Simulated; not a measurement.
# Magnetic state of TaV2 from several starts

A self-consistent run ends on one state, which hangs on the start. Several orders of TaV2 are therefore started and their energies compared.

Program: an electronic-structure code. Level of theory: PBE; plane-wave spin-polarised DFT, collinear, default PAW files, self-consistent single point. Results are calculated unless marked as measured.

### 1. Set-up

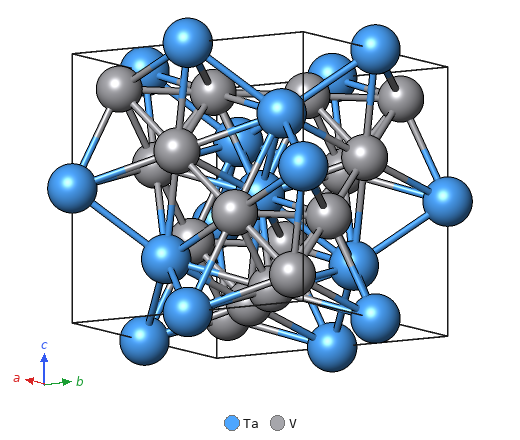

The cell as given, from a free direction (tantalum blue, vanadium grey). This picture shows the conventional cell, with its axes. Some periodic images of atoms are drawn too.

### 2. Run 1 (ferro ++++)

The density is converged from the given moments; the state reached depends on that start.

All moments start parallel, the simplest order.

The input, input.yaml:

```yaml
crystal:
  lattice:
    - [0.0, 3.58, 3.58]
    - [3.58, 0.0, 3.58]
    - [3.58, 3.58, 0.0]
  atoms:
    - { symbol: Ta, position: [0.0, 0.0, 0.0] }
    - { symbol: Ta, position: [0.25, 0.25, 0.25] }
    - { symbol: V, position: [0.625, 0.625, 0.625], spin: 1.5 }
    - { symbol: V, position: [0.125, 0.625, 0.625], spin: 1.5 }
    - { symbol: V, position: [0.625, 0.625, 0.125], spin: 1.5 }
    - { symbol: V, position: [0.625, 0.125, 0.625], spin: 1.5 }
magnetization:
  spin_polarized: true
kpoints:
  mp_grid: { grid: [10, 10, 10] }
hamiltonian:
  xc: pbe
scf:
  occupations: { method: fermi_dirac, width: 0.1 }
  lower_state_search: "off"
checkpoint:
  write: ground.run
  compress: false
  write_wavefunctions: false
  write_every: 100000
output:
  write_density: true
  write_potential: true
  elf: true
  volumetric_format: npy
```

On the command line:

```sh
$ dft run input.yaml --threads 4 --pin off --max-ram 8192MiB --backend cpu --events-out ev --progress --plain --runs-dir out
```

Numbers of over 12 decimals in the logs are rounded to 6 here.

The log of the run:

```text
Engine: dft, x86_64-unknown-linux-gnu
Pseudopotentials: kind: paw
Pseudopotential: Ta, paw, valence charge 13, recommended cutoff 420 eV (normal), Ta.paw
Pseudopotential: V, paw, valence charge 13, recommended cutoff 420 eV (normal), V.paw
Functional definition: PBE
  parameter kappa = 0.804
  parameter beta = 0.066725
  exchange = pbe_x(kappa = kappa, mu = beta*pi^2/3)
  correlation = pbe_c(beta = beta)
Crystal: 6 atoms, lattice volume = 91.765 Å³
Basis set: ecut = 420 eV, 1807 PW (Γ)
Bands: 51, of which v1, the nominal top of the filled ones, is band 39 counted from 1 (38 counted from 0)
Symmetry: 48 space group operations
Space group: Fd-3m (ITA 227), of the structure as read, at distance tolerance 4.5e-5 Å
Magnetic group: BNS 227.128 (UNI 1630), of the structure as read, at distance tolerance 4.5e-5 Å
k-points: 47 of 1000
Non-local potential: Ta, projectors of the file, l = 0: 3, l = 1: 2, l = 2: 2, l = 3: 1
Non-local potential: V, projectors of the file, l = 0: 3, l = 1: 2, l = 2: 3, l = 3: 1
PAW form: soft (Blöchl's): semilocal exchange-correlation on the pseudo side does not see the compensation charge
PAW one-centre angular grid: Ta, 590 points (default); XC on 64 Gauss nodes
PAW one-centre angular grid: V, 590 points (default); XC on 64 Gauss nodes
Initial density: superposition of atomic densities (chi_scale 0.1, normalization cell)
Starting moments: Σ|m| = 6 μB on 4 of 6 sites
Initial wavefunctions: pseudopotential atomic-orbital guess
Functional: x = pbe(κ = 0.804, μ = 0.219515), c = pbe(β = 0.066725)
SCF iter   1: F=—  HF=-31516.456857 eV  |F-HF|=—  |Δ(HF+E_count)|=         —  Δρ=7.72e-2 (↑7.72e-2 ↓7.57e-2)  dr2=1.35e1  dr2_m=3.79e0  M=2.021 μB ∫|m|=2.391 μB  β_m=0.30  ethr=3.10e-3  ⟨swp⟩=4.7  Hψ=17488  notcnv=0
preconditioner: auto → Kerker (q_TF=auto, 2.655 Å⁻¹)  [metal: Δε(μ)=0.008 eV  Ē_g=3.980 eV  σ=0.100 eV  W_gap=0.02  n_scr=26 (ndim 8)  ℏωp=21.2 eV  f_vac=0.000  D(μ)=7.84/eV (n_scr^D=112)]
spin=Collinear: Kerker preconditioning applied to the charge; magnetization (m = ρ↑ − ρ↓) channel mixes plain (no charge-response kernel on spin).
SCF iter   2: F=—  HF=-31515.375095 eV  |F-HF|=—  |Δ(HF+E_count)|=    1.08e0  Δρ=6.66e-2 (↑6.66e-2 ↓4.73e-2)  dr2=4.37e0  dr2_m=2.25e0  M=1.654 μB ∫|m|=2.164 μB  β_m=0.30  ethr=3.10e-3  ⟨swp⟩=2.7  Hψ=7413  notcnv=0  defer=51
SCF iter   3: F=—  HF=-31514.606898 eV  |F-HF|=—  |Δ(HF+E_count)|=   7.68e-1  Δρ=4.47e-2 (↑4.47e-2 ↓3.49e-2)  dr2=4.53e-1  dr2_m=1.26e0  M=1.417 μB ∫|m|=2.012 μB  β_m=0.30  ethr=3.10e-3  ⟨swp⟩=2.8  Hψ=7712  notcnv=0  defer=51
SCF iter   4: F=—  HF=-31514.663093 eV  |F-HF|=—  |Δ(HF+E_count)|=   5.62e-2  Δρ=3.03e-2 (↑2.98e-2 ↓3.03e-2)  dr2=2.16e-2  dr2_m=7.48e-1  M=1.235 μB ∫|m|=1.811 μB  β_m=0.30  ethr=5.81e-4  ⟨swp⟩=2.7  Hψ=8963  notcnv=0  defer=38
SCF iter   5: F=—  HF=-31514.755715 eV  |F-HF|=—  |Δ(HF+E_count)|=   9.26e-2  Δρ=2.42e-2 (↑2.32e-2 ↓2.42e-2)  dr2=1.33e-3  dr2_m=4.72e-1  M=1.079 μB ∫|m|=1.592 μB  β_m=0.30  ethr=2.77e-5  ⟨swp⟩=2.0  Hψ=9157  notcnv=0  defer=37
SCF iter   6: F=—  HF=-31514.817121 eV  |F-HF|=—  |Δ(HF+E_count)|=   6.14e-2  Δρ=1.93e-2 (↑1.87e-2 ↓1.93e-2)  dr2=6.51e-4  dr2_m=3.03e-1  M=0.943 μB ∫|m|=1.403 μB  β_m=0.30  ethr=1.70e-6  ⟨swp⟩=2.0  Hψ=8574  notcnv=0  defer=37
SCF iter   7: F=—  HF=-31514.856209 eV  |F-HF|=—  |Δ(HF+E_count)|=   3.91e-2  Δρ=1.56e-2 (↑1.56e-2 ↓1.50e-2)  dr2=7.11e-4  dr2_m=1.97e-1  M=0.826 μB ∫|m|=1.239 μB  β_m=0.30  ethr=8.35e-7  ⟨swp⟩=2.1  Hψ=8249  notcnv=0  defer=37
SCF iter   8: F=—  HF=-31514.882298 eV  |F-HF|=—  |Δ(HF+E_count)|=   2.61e-2  Δρ=1.25e-2 (↑1.25e-2 ↓1.25e-2)  dr2=7.83e-5  dr2_m=1.31e-1  M=0.721 μB ∫|m|=1.091 μB  β_m=0.30  ethr=8.35e-7  ⟨swp⟩=2.0  Hψ=7937  notcnv=0  defer=37
Mixer restart at iter 8: flushing history
spin-set hold released at iteration 8 (site moments contracting): the magnetisation degrees of freedom join the quasi-Newton model from the next iteration; the mixer history was flushed
SCF iter   9: F=—  HF=-31514.900127 eV  |F-HF|=—  |Δ(HF+E_count)|=   1.78e-2  Δρ=1.03e-2 (↑1.03e-2 ↓1.03e-2)  dr2=6.27e-5  dr2_m=8.89e-2  M=0.629 μB ∫|m|=0.961 μB  β_m=0.47  ethr=1.00e-7  ⟨swp⟩=3.0  Hψ=8954  notcnv=0  defer=37
SCF iter  10: F=—  HF=-31514.938871 eV  |F-HF|=—  |Δ(HF+E_count)|=   3.87e-2  Δρ=3.69e-3 (↑3.26e-3 ↓3.69e-3)  dr2=3.56e-4  dr2_m=1.02e-2  M=0.282 μB ∫|m|=0.459 μB  β_m=0.82  ethr=8.04e-8  ⟨swp⟩=3.4  Hψ=10189  notcnv=0  defer=37
SCF iter  11: F=—  HF=-31514.947207 eV  |F-HF|=—  |Δ(HF+E_count)|=   8.34e-3  Δρ=1.22e-3 (↑1.22e-3 ↓4.03e-4)  dr2=2.35e-3  dr2_m=3.87e-4  M=0.078 μB ∫|m|=0.145 μB  β_m=0.78  ethr=8.04e-8  ⟨swp⟩=3.1  Hψ=10140  notcnv=0  defer=36
SCF iter  12: F=—  HF=-31514.947388 eV  |F-HF|=—  |Δ(HF+E_count)|=   1.80e-4  Δρ=7.02e-4 (↑3.77e-4 ↓7.02e-4)  dr2=3.35e-4  dr2_m=2.21e-4  M=0.059 μB ∫|m|=0.112 μB  β_m=0.89  ethr=8.04e-8  ⟨swp⟩=2.5  Hψ=8738  notcnv=0  defer=36
SCF iter  13: F=—  HF=-31514.947930 eV  |F-HF|=—  |Δ(HF+E_count)|=   5.42e-4  Δρ=1.13e-4 (↑8.16e-5 ↓1.13e-4)  dr2=3.14e-6  dr2_m=7.86e-6  M=0.009 μB ∫|m|=0.021 μB  β_m=0.94  ethr=8.04e-8  ⟨swp⟩=3.0  Hψ=9085  notcnv=0  defer=36
SCF iter  14: F=—  HF=-31514.947954 eV  |F-HF|=—  |Δ(HF+E_count)|=   2.41e-5  Δρ=1.80e-5 (↑1.51e-5 ↓1.80e-5)  dr2=4.79e-7  dr2_m=1.49e-7  M=-0.000 μB ∫|m|=0.002 μB  β_m=0.97  ethr=4.03e-9  ⟨swp⟩=3.0  Hψ=9439  notcnv=0  defer=36
iter 15 did not close the SCF: its close was put off for a magnetic moment that had not settled (scf_convergence_deferred on its scf_iter line)
SCF iter  15: F=-31514.947955 eV  HF=-31514.947955 eV  |F-HF|=7.26e-9  |Δ(HF+E_count)|=   3.73e-7  Δρ=4.65e-6 (↑3.76e-6 ↓4.65e-6)  dr2=2.35e-8  dr2_m=1.02e-8  M=-0.000 μB ∫|m|=0.000 μB  β_m=0.99  ethr=1.28e-10  ⟨swp⟩=4.6  Hψ=16643  notcnv=0
iter 16 did not close the SCF: its close was put off for a magnetic moment that had not settled (scf_convergence_deferred on its scf_iter line)
SCF iter  16: F=-31514.947955 eV  HF=-31514.947955 eV  |F-HF|=1.16e-9  |Δ(HF+E_count)|=   2.42e-8  Δρ=9.44e-7 (↑9.40e-7 ↓9.44e-7)  dr2=1.51e-10  dr2_m=7.08e-10  M=-0.000 μB ∫|m|=0.000 μB  β_m=0.99  ethr=3.01e-11  ⟨swp⟩=1.0  Hψ=11386  notcnv=0
SCF iter  17: F=-31514.947955 eV  HF=-31514.947955 eV  |F-HF|=2.18e-11  |Δ(HF+E_count)|=   2.27e-9  Δρ=1.81e-7 (↑1.77e-7 ↓1.81e-7)  dr2=1.71e-11  dr2_m=2.26e-11  M=-0.000 μB ∫|m|=0.000 μB  ethr=1.00e-12  ⟨swp⟩=1.0  Hψ=12488  notcnv=0
WARN: the starting moments were not kept: the SCF closed with an absolute magnetisation of 2.3e-5 μB, where they sum to 6 μB in size (4 sites). That is at most 0.1 of that sum. Measured as dr2_m measures the in/out step, that magnetisation stands 1.8e-11 eV from none, at or under the dr2_threshold of 1.0e-7 eV: it is no larger than a step whose dr2_m would equal this threshold. The system may hold no moment; this SCF [...]
SCF 1 converged in 17 iterations: F = -31514.947955 eV  dr2 = 1.71e-11
  greatest PAW one-centre occupation: 1.000 electrons in one spin orbital (limit 2), on the V atom at site 5 (counted from 0), in its partial waves of l = 0
SCF converged after 17 iterations
Magnetization: -0.0000 μB (39.0000 up, 39.0000 down)
Absolute magnetization: 0.0000 μB (∫|ρ↑−ρ↓|, with the PAW one-centre terms)
Spin contamination: 0.0000 ħ² per cell (⟨S²⟩ above its minimum at these occupations)
Per-site moments (μB) at R_I (Å): [(-2.622015804501506e-6, 1.224456), (-2.622015804420032e-6, 1.224456), (-1.720718470251807e-6, 1.044220), (-1.7207184702050616e-6, 1.044220), (-1.7207184703853462e-6, 1.044220), (-1.7207184701595151e-6, 1.044220)]
Free energy (F): -31514.947955 eV
Harris-Foulkes:  -31514.947955 eV  (|F-HF|=2.18e-11)
Internal energy: -31514.701534 eV  (E = F + TS)
E sigma→0 (E₀):  -31514.824744 eV
Entropy (-TS):   -0.246421 eV (-41.070 meV/atom)
Fermi energy:    16.812870 eV
--- Per-component energies (eV) ---
  E_band       = -809.883653
  E_kinetic    = 2073.505028
  E_local      = -5013.891888  (includes V_loc(G=0)·N_el)
  E_nonlocal   = -155.904938
  E_hartree    = 2185.431218
  E_xc         = -958.122646
  E_vxc        = -1068.809184  (∫ρ·V_xc dr)
  E_paw        = -21242.991900  (= ΣΔE_a)
  E_vpaw       = -1015.646192  (= ΣTr[D̂ρ^β])
  E_aug_tail   = 0.001374  (compensation charges beyond the density's cutoff)
  E_ewald      = -8402.727782
  E_smearing   = -0.246421  (= −TS)
  E_closure    = -0.000000  (closes the sum)
  Σ components = -31514.947955   (vs F -31514.947955, Δ=0.00e0)
--- Band table (eV; the first three rows and the last of 94) ---
  k-point 0 ↑: bands = [... 35 lower, 16.0284, 16.8559, 16.8559, 16.8559, 18.1690, 18.1690, 18.1690, 18.6713, ... 8 higher]
  k-point 1 ↑: bands = [... 35 lower, 16.0569, 16.7564, 16.8102, 16.8102, 18.1645, 18.1652, 18.1652, 18.6515, ... 8 higher]
  k-point 2 ↑: bands = [... 35 lower, 16.1347, 16.4994, 16.7313, 16.7313, 18.1661, 18.1661, 18.1675, 18.5573, ... 8 higher]
  k-point 46 ↓: bands = [... 35 lower, 16.0405, 16.5286, 16.5286, 16.7289, 16.7289, 17.3399, 17.3399, 18.3607, ... 8 higher]
```

Run time: 12 s. Hardware: 4 threads of Intel Xeon Platinum 8488C (Sapphire Rapids), shared host; peak memory 0.67 GiB.

The site moment vanishes on all atoms.

The run ends non-magnetic by the rule used here (no moment over 0.15 μB; the largest is 0.000).

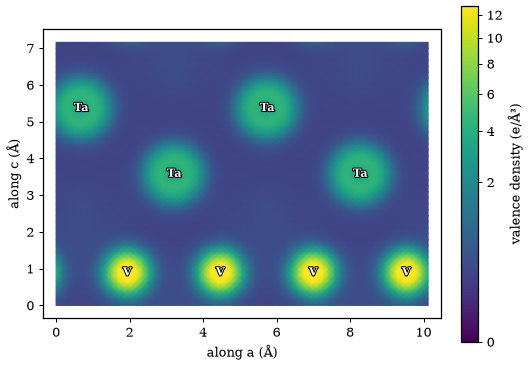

Valence density in the ac plane of a cell with a along [110], b along [-110] and c along [001] of the cube at fractional y = 0.000, with atoms of Ta and V within 0.2 Å of it. It is the smooth field of the valence electrons, not physical close to the nuclei. The map starts off the cell's origin, so that atoms lie inside it. The colour scale is stretched toward low values.

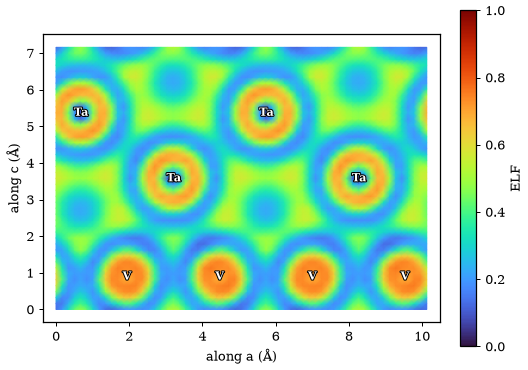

ELF in the ac plane of a cell with a along [110], b along [-110] and c along [001] of the cube at fractional y = 0.000, with atoms of Ta and V within 0.2 Å of it. It is the smooth field of the valence electrons, not physical close to the nuclei. The map starts off the cell's origin, so that atoms lie inside it.

### 3. Start 2: antiferro ++−−

Now an order with opposed moments, at the same cutoff and smearing.

input.yaml, the sections that differ from step 2:

```yaml
crystal:
  lattice:
    - [0.0, 3.58, 3.58]
    - [3.58, 0.0, 3.58]
    - [3.58, 3.58, 0.0]
  atoms:
    - { symbol: Ta, position: [0.0, 0.0, 0.0] }
    - { symbol: Ta, position: [0.25, 0.25, 0.25] }
    - { symbol: V, position: [0.625, 0.625, 0.625], spin: 1.5 }
    - { symbol: V, position: [0.125, 0.625, 0.625], spin: 1.5 }
    - { symbol: V, position: [0.625, 0.625, 0.125], spin: -1.5 }
    - { symbol: V, position: [0.625, 0.125, 0.625], spin: -1.5 }
# magnetization, kpoints, hamiltonian, scf, checkpoint: as in step 2
# output: removed
```

The log of the run:

```text
[...]
Crystal: 6 atoms, lattice volume = 91.765 Å³
Basis set: ecut = 420 eV, 1807 PW (Γ)
Bands: 51, of which v1, the nominal top of the filled ones, is band 39 counted from 1 (38 counted from 0)
Symmetry: 8 space group operations
[...]
k-points: 171 of 1000
[...]
Starting moments: Σ|m| = 6 μB on 4 of 6 sites
Starting magnetic order: altermagnet, d-wave, planar spin-momentum locking; spin-degenerate planes through Γ normal to [1 -1 1], [1 1 -1] of the run's lattice
[...]
SCF iter   1: F=—  HF=-31516.910679 eV  |F-HF|=—  |Δ(HF+E_count)|=         —  Δρ=6.10e-2 (↑6.10e-2 ↓6.10e-2)  dr2=1.46e1  dr2_m=1.96e0  M=-0.000 μB ∫|m|=3.477 μB  β_m=0.30  ethr=3.10e-3  ⟨swp⟩=4.7  Hψ=64230  notcnv=0
[...]
SCF iter  19: F=-31514.947955 eV  HF=-31514.947955 eV  |F-HF|=5.97e-10  |Δ(HF+E_count)|=   3.47e-9  Δρ=4.29e-7 (↑4.02e-7 ↓4.29e-7)  dr2=6.58e-10  dr2_m=3.51e-11  M=-0.000 μB ∫|m|=0.000 μB  ethr=8.36e-12  ⟨swp⟩=1.0  Hψ=41496  notcnv=0
[...]
SCF 1 converged in 19 iterations: F = -31514.947955 eV  dr2 = 6.58e-10
[...]
SCF converged after 19 iterations
Magnetization: -0.0000 μB (39.0000 up, 39.0000 down)
Absolute magnetization: 0.0000 μB (∫|ρ↑−ρ↓|, with the PAW one-centre terms)
[...]
Per-site moments (μB) at R_I (Å): [(-2.220718440143007e-7, 1.224456), (-2.2207184395185186e-7, 1.224456), (-2.9496549362881995e-6, 1.044220), (-2.949654936383816e-6, 1.044220), (3.0378183654668447e-6, 1.044220), (3.0378183653780727e-6, 1.044220)]
Free energy (F): -31514.947955 eV
[...]
Internal energy: -31514.701534 eV  (E = F + TS)
E sigma→0 (E₀):  -31514.824744 eV
Entropy (-TS):   -0.246421 eV (-41.070 meV/atom)
Fermi energy:    16.812867 eV
[...]
```

Run time: 46 s. Hardware: 4 threads; peak memory 1.3 GiB; 2.9 min of CPU time.

The site moment vanishes on all atoms.

The run ends non-magnetic by the rule used here (no moment over 0.15 μB; the largest is 0.000).

### 4. Outcome

| Quantity | Value |
| --- | --- |
| lowest state found | non-magnetic |
| starts that kept a moment | 0 of 2 |

**Reading.** None of the 2 starts keeps a moment, so these runs find no magnetism at this level; orders in larger cells may still exist. The runs' energies spread over under 0.001 meV an atom.

To bear in mind: Only free energies at a smearing of 0.1 eV are compared; with states at the Fermi level the differences shift at zero width. Only 1 distinct end states were reached, which is no proof of the ground state: further patterns and wavevectors are not in the ranking. The cell is a database entry; whether it is the phase that this substance takes at low temperature was not checked, so the results belong to this structure alone. The program's own search for lower states was off in the run that this rests on.

[Logs and program files are shortened in this print: banners, set-up blocks, solver, clock and traceback lines can be left out without a mark of their own.]

[Logs are printed without paths, hosts, clocks, repeated set-up lines and the standing remarks that a program may print on its own settings, such as how far it seeks lower states.]

[Hosts, paths, dates, database ids (printed as entryN), source tags and the programs' standing remarks are cut or masked in the printed files.]

[Where a cell is said to come from a database of computed structures, the database is the Materials Project.]
